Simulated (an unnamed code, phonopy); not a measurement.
# BeSe: zero-point energy against volume, fitted and tested on a withheld row

The database entry behind the starting cell differs from later determinations by our own check (about 1.3 % short), so it need not match the best structure at ambient conditions.

System: BeSe, 1 Be and 1 Se in the cell, space group F-43m. From the study “BeSe (F-43m): phonons against volume”.

Method: DFT PBE, scalar-relativistic, plane waves, PAW (unnamed code). Settings shared by all rows: cutoff 420 eV. The log warns that the k-mesh is coarse for the response calculation and asks for a check on a denser one.

Computed values, one withheld:

```
volume (Å³/atom)  zero-point energy (meV/atom)
           16.83                        61.723
           17.09                        60.568
          17.351                        59.437
          17.611                             ?
          17.871                        57.251
          18.218                        55.843
```

Q: Choose a law, fit it, and give the withheld zero-point energy (volume = 17.611 Å³/atom).

**Law.** The zero-point energy is half the sum of ħω, so with a mean Grüneisen parameter its logarithm is a straight line in u = ln(V/17.611). In symbols, ln E_zp = c0 + c1 u, with zero-point energy in meV/atom.

**Fit.** Least squares on 5 rows: the means are -0.0083446 for u and 4.07626 for ln E_zp; the sums about the means are Sxx = 0.00419555 and Sxy = -0.00530679. So c1 = Sxy/Sxx = -1.26486 and c0 = 4.07626 − c1 × (-0.0083446) = 4.06571.

```
volume (Å³/atom)          u  ln E_zp  computed      fit  computed − fit
           16.83  -0.045361   4.1227    61.723  61.7495         -0.0265
           17.09   -0.03003   4.1038    60.568  60.5636          0.0044
          17.351  -0.014874   4.0849    59.437  59.4136          0.0234
          17.871   0.014656   4.0474    57.251  57.2354          0.0156
          18.218   0.033886   4.0225    55.843  55.8600         -0.0170
```

The slope gives a mean γ = −c1 = 1.26, weighted by frequency.

**Prediction.** At volume = 17.611 Å³/atom, u = 0, the fit gives ln E_zp = 4.0657, so the law predicts 58.3063 meV/atom. The computed value is 58.332 meV/atom, 0.0257 above the prediction (under 0.1 % of it). The row lies between fitted rows, so this is an interpolation.

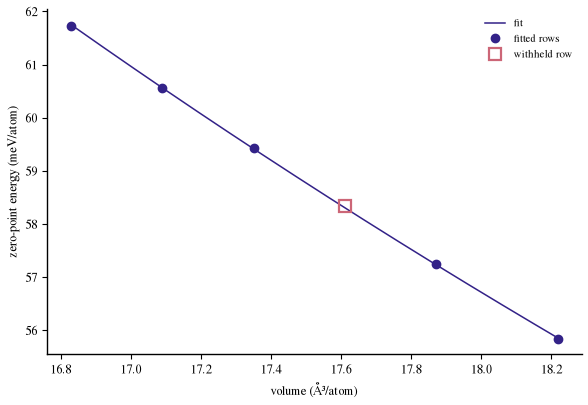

The rows, the fitted law and the withheld row.

Measured cost of this study's runs, whether or not they are used above (unnamed code, PBE, BeSe, 2 atoms, cutoff 420 eV), all on 2 threads of Arm Neoverse V2, shared host:

| run | k-mesh | q-mesh | runs | wall time |
| --- | --- | --- | --- | --- |
| SCF | 6×6×6 | – | 1 | 0.81 s |
| cell relaxation | 8×8×8 | – | 2 | 2.4 to 5.6 s each |
| DFPT phonons | 8×8×8 | 4×4×4 | 6 | 2.1 to 2.4 min each |
| SCF | 8×8×8 | – | 5 | 1 to 1.4 s each |

[Logs are printed without paths, hosts, clocks, repeated set-up lines and the standing remarks that a program may print on its own settings, such as how far it seeks lower states.]

[Hosts, paths, dates, database ids (printed as entryN), source tags and the programs' standing remarks are cut or masked in the printed files.]

[A step with changed settings may run another functional than the one named; its input shows which.]
